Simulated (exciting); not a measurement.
ScAlCO, space group P6_3mc, O K edge of atom 5, with 1 Al at 1.79 Å and 3 Sc at 2.17 Å (distorted tetrahedral, site symmetry 3m); the tensor is averaged over the atoms equivalent by symmetry. Method: exciting, all-electron LAPW+lo, LDA, exchange and screened direct term (singlet BSE), 5×5×1 shifted k points, 42 conduction bands, |G+q| up to 3 bohr⁻¹, full RPA screening with nempty = 71, Lorentzian half width 0.45 eV.

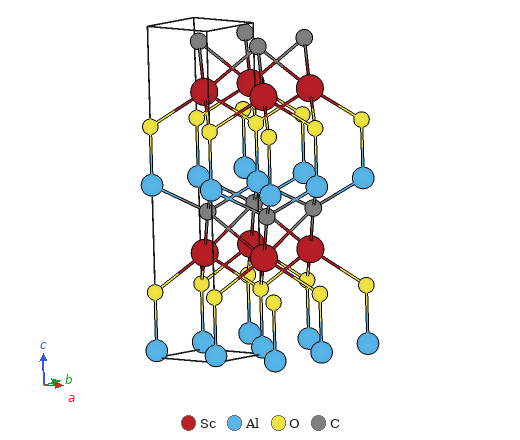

The structure (scandium red, aluminium blue, oxygen yellow, carbon grey). 2×2×1 cells are drawn. Some periodic images of atoms are drawn too.

```xyz
8
Lattice="3.2409 0.0000 0.0000 -1.6205 2.8067 0.0000 0.0000 0.0000 10.1723" Properties=species:S:1:pos:R:3 pbc="T T T"
Sc    0.0000    1.8711    3.0910
Sc    1.6205    0.9356    8.1772
Al    0.0000    0.0000    0.2079
Al    0.0000    0.0000    5.2941
O     0.0000    0.0000    2.0015
O     0.0000    0.0000    7.0877
C     1.6205    0.9356    4.4987
C     0.0000    1.8711    9.5849
```

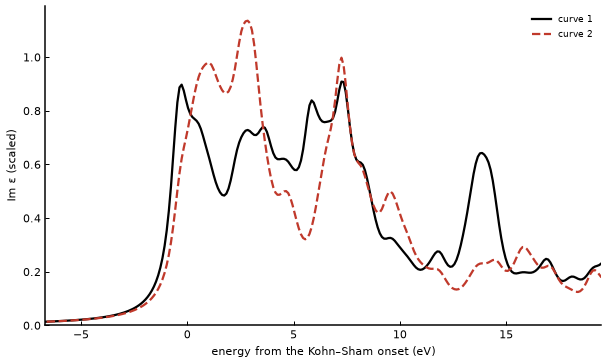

Energy from the Kohn–Sham onset, core level to the lowest empty state found on the meshes used; scaled to the maximum of the polarisation mean.

**Question.** The curves are the diagonal elements of Im ε for ε ∥ c and ⊥ c. Which is which?

Curve 1: ε ∥ c, maxima -0.3 eV (0.90), 5.8 eV (0.84) and 7.3 eV (0.91); 5 lower ones aren't listed. Curve 2: ε ⊥ c, maxima 1.0 eV (0.98), 2.8 eV (1.14) and 7.3 eV (1.00); 5 lower ones aren't listed. A K edge probes the empty p states along ε, which follow the bonds' lengths and directions.

Measured cost of this study's runs, whether or not they are used above (exciting, LDA, LAPW, ScAlCO, 8 atoms), all on 2 MPI ranks of Intel Xeon at 2.50GHz (Skylake/Cascade Lake), shared host:

| run | k-mesh | empty bands | runs | wall time |
| --- | --- | --- | --- | --- |
| SCF | 5×5×2 | – | 2 | 6 to 6.2 min each |
| core-level BSE | 5×5×1 | 42 | 1 | 44 min |

Each time is that of one step. Some steps read the files of earlier runs, which need not all be listed here.

[Banner, clock and machine lines of the logs are left out without a mark of their own.]

[Logs are printed without paths, hosts, clocks, repeated set-up lines and the standing remarks that a program may print on its own settings, such as how far it seeks lower states.]

[Hosts, paths, dates, database ids (printed as entryN), source tags and the programs' standing remarks are cut or masked in the printed files.]
